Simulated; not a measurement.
# Al: what the fields show

Input

```
crystal:
  lattice:
    - [2.8654, 0.0, 0.0]
    - [-1.4327, 2.481509192, 0.0]
    - [0.0, 0.0, 9.2417962341]
  atoms:
    - { symbol: Al, position: [0.0, 0.0, 0.0] }
    - { symbol: Al, position: [0.3333333333, 0.6666666667, 0.25] }
    - { symbol: Al, position: [0.0, 0.0, 0.5] }
    - { symbol: Al, position: [0.6666666667, 0.3333333333, 0.75] }
basis:
  ecutwfc: 420
kpoints:
  mp_grid: { grid: [18, 18, 4] }
hamiltonian:
  xc: pbe
  dispersion: d3bj
scf:
  occupations: { method: gaussian, width: 0.15 }
output:
  forces: true
  stress: true
  eigenvalues: true
  write_density: true
  write_potential: true
  elf: true
  volumetric_format: npy
```

Command:

```sh
dft run input.yaml --threads 2 --pin off --max-ram 4096MiB --backend cpu --events-out ev --progress --plain --runs-dir out
```

Below, planes, directions and counts refer to the conventional cell (a = 2.87 Å, b = 2.87 Å, c = 9.24 Å, α = 90.00°, β = 90.00°, γ = 120.00°).

Space group P6₃/mmc; a structure from a database of computed crystals, not necessarily the ambient phase; computed pressure about −3 GPa in this cell.

Method: DFT PBE+D3(BJ), scalar-relativistic, plane waves, PAW.

In a PAW calculation such maps are meaningful between the atoms, not at the nuclei.

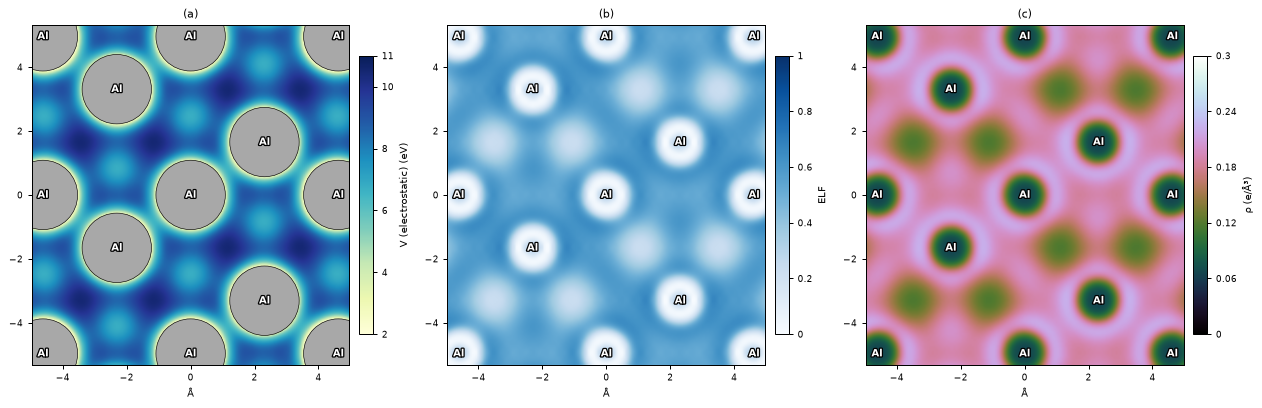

Figure 1. (a) electrostatic potential energy of an electron; (b) electron localisation function; (c) valence electron density on the (110) plane of the conventional cell. Grey discs cover the atomic cores in the potential map.

Question: Interpret the plot.

Answer:
- The plane passes through Al nuclei.
- Al–Al (2.84 Å): ρ is about 0.21 e/Å³ halfway; the ELF peaks at about 0.65 between the atoms.
- Between the atoms the lowest density in this plane is 0.12 e/Å³.
- Outside the cores the potential energy rises away from the atoms and is highest about 2.0 Å from the nearest atoms; its zero is arbitrary.

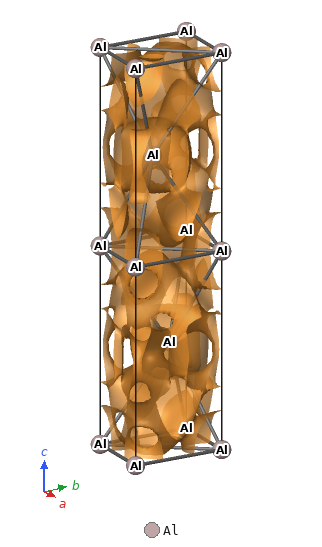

Figure 2. Isosurface of the electron localisation function at 0.55 (orange), seen slightly off an axis. Core shells and regions of very low density are left out. Sticks mark near contacts.

Question: What do the ELF domains correspond to?

Answer: At this value the surface marks out one network that runs through the whole crystal, counted in one cell of 4 atoms. Any copies at cell faces, edges or corners count once. There are no localised bonds or lone pairs at this value.

Question: Metal or insulator at this level of theory?

Answer: It is gapless in this calculation (a metal or semimetal).

Run time: the PBE+D3(BJ) single point behind this (4 atoms in its input) took 2.1 s of wall time on 2 threads of Intel Xeon 6975P-C (Granite Rapids), with a peak memory of 0.43 GiB. The host was shared with other jobs. The program was a development build.
